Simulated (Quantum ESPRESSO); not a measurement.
# Bands by layer and vacuum level of the (100) face of bcc Na (8-atom slab), part 7 of 9

Aim: the bands that angle-resolved photoemission would see on the (100) face of bcc Na (8-atom slab), and the vacuum level.

Quantum ESPRESSO 7.5; DFT, PBEsol, plane waves, ultrasoft GBRV pseudopotentials, scalar-relativistic.

So far, work function, upper face (eV): step 4 (planar potential and vacuum level) 2.63; step 8 (before relaxation: planar potential) 2.63.

## Step 10: Before relaxation: bands

The bands are solved at chosen points on the fixed potential, and their plane-wave coefficients give each state's share by layer.

bands.in reads:

```
&control
  calculation = 'bands'
  prefix = 'pes'
  outdir = './tmp'
  pseudo_dir = './pp'
  verbosity = 'high'
/
&system
  ibrav = 0
  nat = 8
  ntyp = 1
  ecutwfc = 40.0
  ecutrho = 200.0
  occupations = 'smearing'
  nbnd = 54
  smearing = 'fd'
  degauss = 0.00367
/
&electrons
  conv_thr = 4.8e-08
  mixing_beta = 0.3
  electron_maxstep = 120
  mixing_mode = 'local-TF'
  diago_full_acc = .true.
/
ATOMIC_SPECIES
Na 22.9898 na_pbesol_v1.5.uspp.F.UPF
CELL_PARAMETERS angstrom
 4.282000000 0.000000000 0.000000000
 0.000000000 4.282000000 0.000000000
 0.000000000 0.000000000 27.987000000
ATOMIC_POSITIONS crystal
Na 1.000000000 1.000000000 0.767749312
Na 0.500000000 0.500000000 0.691249509
Na 1.000000000 1.000000000 0.614749705
Na 0.500000000 0.500000000 0.538249902
Na 1.000000000 1.000000000 0.461750098
Na 0.500000000 0.500000000 0.385250295
Na 1.000000000 1.000000000 0.308750491
Na 0.500000000 0.500000000 0.232250688
K_POINTS crystal
48
 0.50000000 0.50000000 0.00000000 1
 0.47500000 0.47500000 0.00000000 1
 0.45000000 0.45000000 0.00000000 1
 0.42500000 0.42500000 0.00000000 1
 0.40000000 0.40000000 0.00000000 1
 0.37500000 0.37500000 0.00000000 1
 ! [... 40 more points ...]
 0.50000000 0.42857143 0.00000000 1
 0.50000000 0.46428571 0.00000000 1
```

Launch:

```console
$ OMP_NUM_THREADS=1 mpirun -n 4 pw.x -nk 4 -in bands.in > bands.out
```

Output:

```text
[banner, memory and clock lines left out]
Program PWSCF v.7.5 starts

          URL

     Atomic positions and unit cell read from directory:
     ./tmp/pes.save/

     Message from routine setup:
     using ibrav=0 with symmetry is DISCOURAGED, use correct ibrav instead

     G-vector sticks info

     bravais-lattice index     =            0
     lattice parameter (alat)  =       8.0918  a.u.
     unit-cell volume          =    3462.9504 (a.u.)^3
     number of atoms/cell      =            8
     number of atomic types    =            1
     number of electrons       =        72.00
     number of Kohn-Sham states=           54
     kinetic-energy cutoff     =      40.0000  Ry
     charge density cutoff     =     200.0000  Ry
     Exchange-correlation= SLA  PW   PSX  PSC
                           (   1   4  10   8   0   0   0)

     celldm(1)=   8.091807  celldm(2)=   0.000000  celldm(3)=   0.000000
     celldm(4)=   0.000000  celldm(5)=   0.000000  celldm(6)=   0.000000

     crystal axes: (cart. coord. in units of alat)
               a(1) = (   1.000000   0.000000   0.000000 )
               a(2) = (   0.000000   1.000000   0.000000 )
               a(3) = (   0.000000   0.000000   6.535965 )

     reciprocal axes: (cart. coord. in units 2 pi/alat)
               b(1) = (  1.000000  0.000000  0.000000 )
               b(2) = (  0.000000  1.000000  0.000000 )
               b(3) = (  0.000000  0.000000  0.153000 )

     PseudoPot. # 1 for Na read from file:
     ./pp/na_pbesol_v1.5.uspp.F.UPF
     Pseudo is Ultrasoft, Zval =  9.0
     Generated by new atomic code, or converted to UPF format
     Using radial grid of  819 points,  5 beta functions with:
                l(1) =   0
                l(2) =   0
                l(3) =   1
                l(4) =   1
                l(5) =   2
     Q(r) pseudized with  8 coefficients,  rinner =    1.250   1.250   1.250
                                                       1.250   1.250

     atomic species   valence    mass     pseudopotential
     Na                9.00    22.98980     Na( 1.00)

     16 Sym. Ops., with inversion, found ( 8 have fractional translation)

                                    s                        frac. trans.

      isym =  1     identity

 cryst.   s( 1) = (     1          0          0      )
                  (     0          1          0      )
                  (     0          0          1      )

 cart.    s( 1) = (  1.0000000  0.0000000  0.0000000 )
                  (  0.0000000  1.0000000  0.0000000 )
                  (  0.0000000  0.0000000  1.0000000 )

      isym =  2     180 deg rotation - cart. axis [0,0,1]

 cryst.   s( 2) = (    -1          0          0      )
                  (     0         -1          0      )
                  (     0          0          1      )

 cart.    s( 2) = ( -1.0000000  0.0000000  0.0000000 )
                  (  0.0000000 -1.0000000  0.0000000 )
                  (  0.0000000  0.0000000  1.0000000 )

      isym =  3     180 deg rotation - cart. axis [0,1,0]

 cryst.   s( 3) = (    -1          0          0      )    f =(  0.5000000 )
                  (     0          1          0      )       (  0.5000000 )
                  (     0          0         -1      )       (  0.0000000 )

 cart.    s( 3) = ( -1.0000000  0.0000000  0.0000000 )    f =(  0.5000000 )
                  (  0.0000000  1.0000000  0.0000000 )       (  0.5000000 )
                  (  0.0000000  0.0000000 -1.0000000 )       (  0.0000000 )

      isym =  4     180 deg rotation - cart. axis [1,0,0]

 cryst.   s( 4) = (     1          0          0      )    f =(  0.5000000 )
                  (     0         -1          0      )       (  0.5000000 )
                  (     0          0         -1      )       (  0.0000000 )

 cart.    s( 4) = (  1.0000000  0.0000000  0.0000000 )    f =(  0.5000000 )
                  (  0.0000000 -1.0000000  0.0000000 )       (  0.5000000 )
                  (  0.0000000  0.0000000 -1.0000000 )       (  0.0000000 )

      isym =  5     180 deg rotation - cart. axis [1,1,0]

 cryst.   s( 5) = (     0          1          0      )    f =(  0.5000000 )
                  (     1          0          0      )       (  0.5000000 )
                  (     0          0         -1      )       (  0.0000000 )

 cart.    s( 5) = (  0.0000000  1.0000000  0.0000000 )    f =(  0.5000000 )
                  (  1.0000000  0.0000000  0.0000000 )       (  0.5000000 )
                  (  0.0000000  0.0000000 -1.0000000 )       (  0.0000000 )

      isym =  6     180 deg rotation - cart. axis [1,-1,0]

 cryst.   s( 6) = (     0         -1          0      )    f =(  0.5000000 )
                  (    -1          0          0      )       (  0.5000000 )
                  (     0          0         -1      )       (  0.0000000 )

 cart.    s( 6) = (  0.0000000 -1.0000000  0.0000000 )    f =(  0.5000000 )
                  ( -1.0000000  0.0000000  0.0000000 )       (  0.5000000 )
                  (  0.0000000  0.0000000 -1.0000000 )       (  0.0000000 )

      isym =  7      90 deg rotation - cart. axis [0,0,-1]

 cryst.   s( 7) = (     0         -1          0      )
                  (     1          0          0      )
                  (     0          0          1      )

 cart.    s( 7) = (  0.0000000  1.0000000  0.0000000 )
                  ( -1.0000000  0.0000000  0.0000000 )
                  (  0.0000000  0.0000000  1.0000000 )

      isym =  8      90 deg rotation - cart. axis [0,0,1]

 cryst.   s( 8) = (     0          1          0      )
                  (    -1          0          0      )
                  (     0          0          1      )

 cart.    s( 8) = (  0.0000000 -1.0000000  0.0000000 )
                  (  1.0000000  0.0000000  0.0000000 )
                  (  0.0000000  0.0000000  1.0000000 )

      isym =  9     inversion

 cryst.   s( 9) = (    -1          0          0      )    f =(  0.5000000 )
[...]
cart.    s( 9) = ( -1.0000000  0.0000000  0.0000000 )    f =(  0.5000000 )
[...]
isym = 10     inv. 180 deg rotation - cart. axis [0,0,1]

 cryst.   s(10) = (     1          0          0      )    f =(  0.5000000 )
[...]
cart.    s(10) = (  1.0000000  0.0000000  0.0000000 )    f =(  0.5000000 )
[...]
isym = 11     inv. 180 deg rotation - cart. axis [0,1,0]

 cryst.   s(11) = (     1          0          0      )
[...]
cart.    s(11) = (  1.0000000  0.0000000  0.0000000 )
[...]
isym = 12     inv. 180 deg rotation - cart. axis [1,0,0]

 cryst.   s(12) = (    -1          0          0      )
[...]
k(   16) = (   0.1250000   0.1250000   0.0000000), wk =   0.0416667
[...]
cryst. coord.
[...]
k(   41) = (   0.5000000   0.2142857   0.0000000), wk =   0.0416667
        k(   42) = (   0.5000000   0.2500000   0.0000000), wk =   0.0416667
        k(   43) = (   0.5000000   0.2857143   0.0000000), wk =   0.0416667
        k(   44) = (   0.5000000   0.3214286   0.0000000), wk =   0.0416667
        k(   45) = (   0.5000000   0.3571429   0.0000000), wk =   0.0416667
        k(   46) = (   0.5000000   0.3928571   0.0000000), wk =   0.0416667
        k(   47) = (   0.5000000   0.4285714   0.0000000), wk =   0.0416667
        k(   48) = (   0.5000000   0.4642857   0.0000000), wk =   0.0416667

     Dense  grid:   165439 G-vectors     FFT dimensions: (  40,  40, 240)

     Smooth grid:   118393 G-vectors     FFT dimensions: (  36,  36, 216)

     Dynamical RAM for                 wfc:      12.19 MB

     Dynamical RAM for     wfc (w. buffer):      12.19 MB

     Dynamical RAM for           str. fact:       2.52 MB

     Dynamical RAM for           local pot:       0.00 MB

     Dynamical RAM for          nlocal pot:      23.48 MB

     Dynamical RAM for                qrad:       0.81 MB

     Dynamical RAM for          rho,v,vnew:      16.36 MB

     Dynamical RAM for           G-vectors:      10.37 MB

     Dynamical RAM for          h,s,v(r/c):       0.53 MB

     Dynamical RAM for          <psi|beta>:       0.09 MB

     Dynamical RAM for                 psi:      24.38 MB

     Dynamical RAM for                hpsi:      24.38 MB

     Dynamical RAM for                spsi:      24.38 MB

     Dynamical RAM for      wfcinit/wfcrot:      24.45 MB

     Dynamical RAM for           addusdens:      73.84 MB

     The potential is recalculated from file :
     ./tmp/pes.save/charge-density

     Starting wfcs are   40 randomized atomic wfcs +   14 random wfcs

     Band Structure Calculation
     Davidson diagonalization with overlap

     Computing kpt #:     1  of    12 on this pool

     Computing kpt #:     2  of    12 on this pool

     Computing kpt #:     3  of    12 on this pool

     Computing kpt #:     4  of    12 on this pool

     Computing kpt #:     5  of    12 on this pool

     Computing kpt #:     6  of    12 on this pool

     Computing kpt #:     7  of    12 on this pool

     Computing kpt #:     8  of    12 on this pool

     Computing kpt #:     9  of    12 on this pool

     Computing kpt #:    10  of    12 on this pool

     Computing kpt #:    11  of    12 on this pool

     Computing kpt #:    12  of    12 on this pool

     ethr =  6.67E-11,  avg # of iterations = 50.6

     End of band structure calculation

          k = 0.5000 0.5000 0.0000 ( 14888 PWs)   bands (ev):

   -53.3346 -53.3346 -52.9497 -52.9497 -52.9479 -52.9479 -52.9240 -52.9240
   -25.4241 -25.4241 -25.4123 -25.4123 -25.4123 -25.4123 -25.0433 -25.0433
   -25.0429 -25.0429 -25.0341 -25.0341 -25.0334 -25.0334 -25.0298 -25.0298
   -25.0286 -25.0286 -25.0149 -25.0149 -25.0078 -25.0078 -25.0019 -25.0019
     0.6855   0.6855   0.9557   0.9557   1.1241   1.1241   1.4139   1.4139
     1.4238   1.4238   1.9017   1.9017   2.0634   2.0634   2.4962   2.4962
     2.8558   2.8558   3.4640   3.4640   3.7454   3.7454

          k = 0.4750 0.4750 0.0000 ( 14870 PWs)   bands (ev):

   -53.3346 -53.3346 -52.9497 -52.9497 -52.9479 -52.9479 -52.9240 -52.9240
   -25.4241 -25.4241 -25.4123 -25.4123 -25.4123 -25.4123 -25.0433 -25.0433
   -25.0429 -25.0429 -25.0342 -25.0341 -25.0336 -25.0335 -25.0298 -25.0296
   -25.0286 -25.0285 -25.0150 -25.0149 -25.0078 -25.0077 -25.0019 -25.0019
     0.4600   0.6950   0.7371   0.9652   1.1365   1.2071   1.3609   1.4333
     1.4427   1.6417   1.8186   1.9617   2.0730   2.1119   2.4427   2.6934
     2.7847   2.8654   3.3847   3.5948   3.7321   3.7552

          k = 0.4500 0.4500 0.0000 ( 14866 PWs)   bands (ev):

   -53.3346 -53.3346 -52.9497 -52.9497 -52.9479 -52.9479 -52.9240 -52.9240
   -25.4242 -25.4242 -25.4122 -25.4122 -25.4122 -25.4122 -25.0432 -25.0431
   -25.0428 -25.0427 -25.0344 -25.0344 -25.0339 -25.0336 -25.0297 -25.0290
   -25.0286 -25.0282 -25.0153 -25.0148 -25.0078 -25.0074 -25.0020 -25.0019
[...]
2.8943   2.9882   3.1775   3.7832   3.7844   3.7884

          k = 0.4250 0.4250 0.0000 ( 14854 PWs)   bands (ev):

[...]
2.9425   2.9647   3.2842   3.7079   3.8331   3.9537

          k = 0.4000 0.4000 0.0000 ( 14844 PWs)   bands (ev):

[...]
3.0100   3.3610   3.4736   3.4753   3.9013   4.1671

          k = 0.3750 0.3750 0.0000 ( 14840 PWs)   bands (ev):

[...]
3.2606   3.3855   3.6193   3.7795   3.9890   4.0405

          k = 0.3500 0.3500 0.0000 ( 14862 PWs)   bands (ev):

[...]
3.6230   3.6660   3.8421   3.9017   4.0962   4.1577

          k = 0.3250 0.3250 0.0000 ( 14826 PWs)   bands (ev):

[...]
3.5040   3.9343   3.9529   4.1296   4.2229   4.3662

          k = 0.3000 0.3000 0.0000 ( 14802 PWs)   bands (ev):

[...]
3.4729   3.7075   4.0853   4.3692   4.6523   4.7164

          k = 0.2750 0.2750 0.0000 ( 14762 PWs)   bands (ev):

[...]
3.5296   3.6371   4.2551   4.5350   4.5820   4.7478

          k = 0.2500 0.2500 0.0000 ( 14756 PWs)   bands (ev):

[...]
3.7054   3.8207   4.3922   4.4208   4.5674   4.7204

          k = 0.2250 0.2250 0.0000 ( 14785 PWs)   bands (ev):

[...]
3.8943   4.0237   4.2309   4.3378   4.6741   4.9255

          k = 0.2000 0.2000 0.0000 ( 14771 PWs)   bands (ev):

[...]
3.9956   4.1825   4.1999   4.2463   4.8927   5.1501

          k = 0.1750 0.1750 0.0000 ( 14779 PWs)   bands (ev):

[...]
3.9155   4.0496   4.4006   4.4883   5.1306   5.3943

          k = 0.1500 0.1500 0.0000 ( 14793 PWs)   bands (ev):

[...]
3.9450   4.0125   4.6476   4.7499   5.3800   5.6581

          k = 0.1250 0.1250 0.0000 ( 14757 PWs)   bands (ev):

[...]
4.2245   4.2700   4.9114   5.0310   5.5599   5.5829

[...]
k = 0.5000 0.2143 0.0000 ( 14796 PWs)   bands (ev):

[...]
4.0184   4.0184   4.1653   4.1653   4.6765   4.6765

          k = 0.5000 0.2500 0.0000 ( 14838 PWs)   bands (ev):

[...]
3.7132   3.7132   4.0704   4.0704   4.4255   4.4255

          k = 0.5000 0.2857 0.0000 ( 14826 PWs)   bands (ev):

[...]
3.5389   3.5389   3.8060   3.8060   4.3924   4.3924

          k = 0.5000 0.3214 0.0000 ( 14866 PWs)   bands (ev):

[...]
3.3754   3.3754   3.7125   3.7125   4.0386   4.0386

          k = 0.5000 0.3571 0.0000 ( 14840 PWs)   bands (ev):

[...]
3.1710   3.1710   3.6068   3.6068   3.9132   3.9132

          k = 0.5000 0.3929 0.0000 ( 14848 PWs)   bands (ev):

[...]
3.1931   3.1931   3.3388   3.3388   3.9877   3.9877

          k = 0.5000 0.4286 0.0000 ( 14864 PWs)   bands (ev):

[...]
0.3344   0.3344   0.6141   0.6141   1.0922   1.0922   1.5512   1.5512
     1.7280   1.7280   1.8363   1.8363   2.3045   2.3045   2.4977   2.4977
     2.9910   2.9910   3.3995   3.3995   3.8878   3.8878

          k = 0.5000 0.4643 0.0000 ( 14888 PWs)   bands (ev):

   -53.3346 -53.3346 -52.9497 -52.9497 -52.9479 -52.9479 -52.9240 -52.9240
   -25.4242 -25.4242 -25.4123 -25.4123 -25.4123 -25.4123 -25.0433 -25.0433
   -25.0429 -25.0429 -25.0341 -25.0341 -25.0335 -25.0335 -25.0297 -25.0297
   -25.0286 -25.0286 -25.0150 -25.0150 -25.0077 -25.0077 -25.0019 -25.0019
     0.5556   0.5556   0.8309   0.8309   1.2740   1.2740   1.3016   1.3016
     1.5624   1.5624   1.9233   1.9233   2.0603   2.0603   2.5666   2.5666
     2.8365   2.8365   3.4811   3.4811   3.7557   3.7557

     XML data file, pseudopotentials, collected wavefunctions

                                        0.00s GPU  (     523 calls)
```

The job ended after 1.9 min (4 MPI ranks of Arm Neoverse V2, shared host).

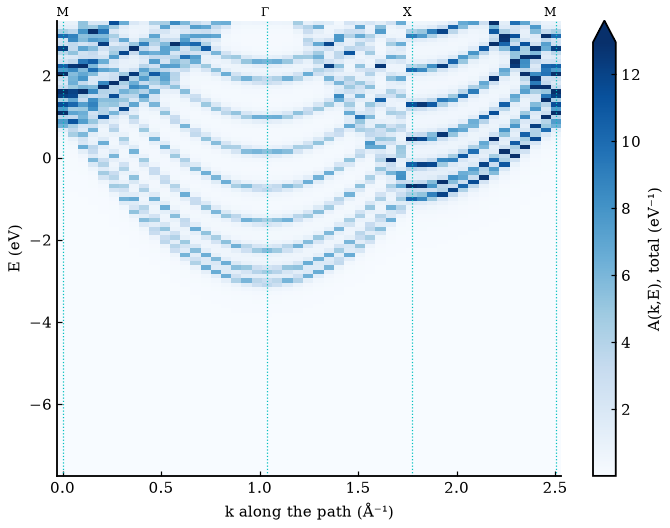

A(k,E), total over k along the path and E. Zero: Fermi level.

Peaks of A(k,E) at the labelled points: for each region the eleven nearest the zero at most, each over 6 % of that point's highest, and the highest may be left out; weight and spread sum the levels within three half widths or 0.3 eV, so near peaks share levels. Peaks of the spectral function, the first 40 of 72 rows:

```tsv
point	weight on	E (eV)	A (1/eV)	weight near the peak	rms spread of levels (eV)
M	total	0.82	13.21	4	0.135
M	total	1.1	14.56	6	0.181
M	total	1.26	14.65	6	0.189
M	total	1.56	26.05	6	0.139
M	total	2.04	14.27	4	0.081
M	total	2.2	14.26	4	0.081
M	total	2.64	13.36	2	0
M	total	3	13.21	2	0
M	top	0.82	1.812	0.884	0.123
M	top	1.1	4.287	1.157	0.15
M	top	1.26	2.333	1.498	0.208
M	top	1.56	8.018	1.517	0.113
M	top	2.04	3.906	1.068	0.081
M	top	2.2	3.734	1.068	0.081
M	top	2.64	4.191	0.631	0
M	top	3	3.777	0.569	0
M	middle	0.82	7.654	1.569	0.115
M	middle	1.1	3.379	2.744	0.204
M	middle	1.26	7.922	1.961	0.149
M	middle	1.56	7.223	2.262	0.148
M	middle	2.04	5.855	1.61	0.081
M	middle	2.2	5.531	1.61	0.081
M	middle	2.64	3.806	0.567	0
M	middle	3	3.278	0.494	0
Γ	total	-3.06	6.361	1	0
Γ	total	-2.76	6.418	2	0.15
Γ	total	-2.24	6.492	1	0
Γ	total	-1.56	6.437	1	0
Γ	total	-0.76	6.25	1	0
Γ	total	0.12	6.415	1	0
Γ	total	0.98	6.305	1	0
Γ	total	1.88	6.413	1	0
Γ	total	2.32	6.328	1	0
Γ	top	-3.06	0.86	0.129	0
Γ	top	-2.76	1.984	0.444	0.136
Γ	top	-2.24	2.103	0.325	0
Γ	top	-1.56	1.701	0.264	0
Γ	top	-0.76	1.843	0.295	0
Γ	top	0.12	2.213	0.345	0
Γ	top	0.98	2.007	0.319	0
```

Levels are drawn here with a half width of 0.05 eV, so heights of A(k,E) don't compare between steps with other widths.

[end of part 7 of 9]

[Logs are printed without paths, hosts, clocks, repeated set-up lines and the standing remarks that a program may print on its own settings, such as how far it seeks lower states.]

[Hosts, paths, dates, database ids (printed as entryN), source tags and the programs' standing remarks are cut or masked in the printed files.]

[Maps of the electrostatic potential energy from the unnamed code leave out the sawtooth potential of an applied field or a dipole correction, so their vacuum need not be flat; work functions include it.]
